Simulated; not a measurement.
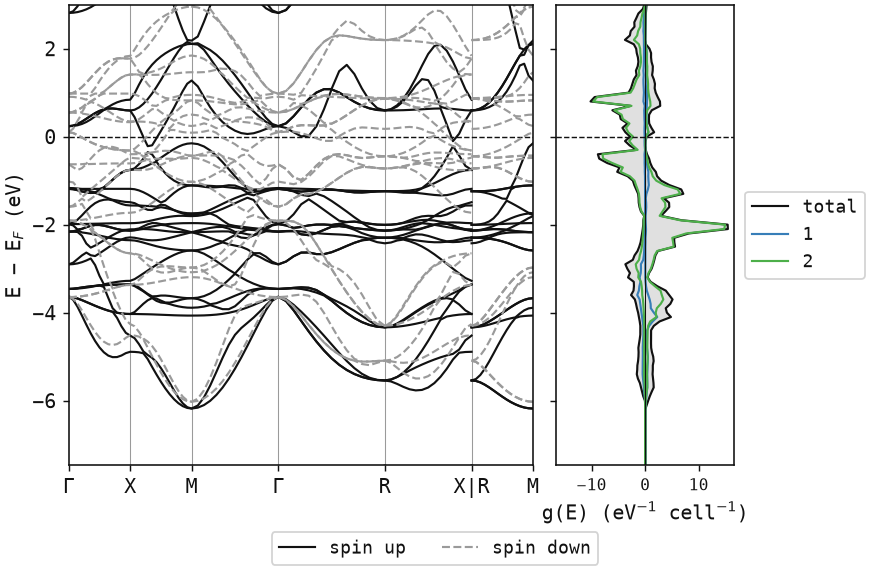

Band structure and density of states. Energies are counted from the Fermi level. The partial curves are projected on Löwdin-orthogonalised atomic shells. Spin-down states are drawn negative.

System: Fe₃SiSe, space group Pm-3m (No. 221), 5 atoms in the cell.

Method: DFT PBE, scalar-relativistic, plane waves, PAW, spin-polarised, 10×10×10 k mesh, 420 eV cutoff.

### The numbered curves are projections. Which is which? The candidates: Fe 3d, Se 4p.

1 is Se 4p; 2 is Fe 3d.

### Does this material conduct, going by its bands?

A metal: 1 spin-up and 2 spin-down bands cross the Fermi level along this path.

The structure is an invented one, so it need not be a known or stable phase.

Run time: the run behind this (5 atoms in its input, 3 SCF iterations) took 1.8 min (wall time) on one thread of Arm Neoverse V2, with a peak memory of 0.58 GiB. The host was shared, so the time is rough. The program was a development build.
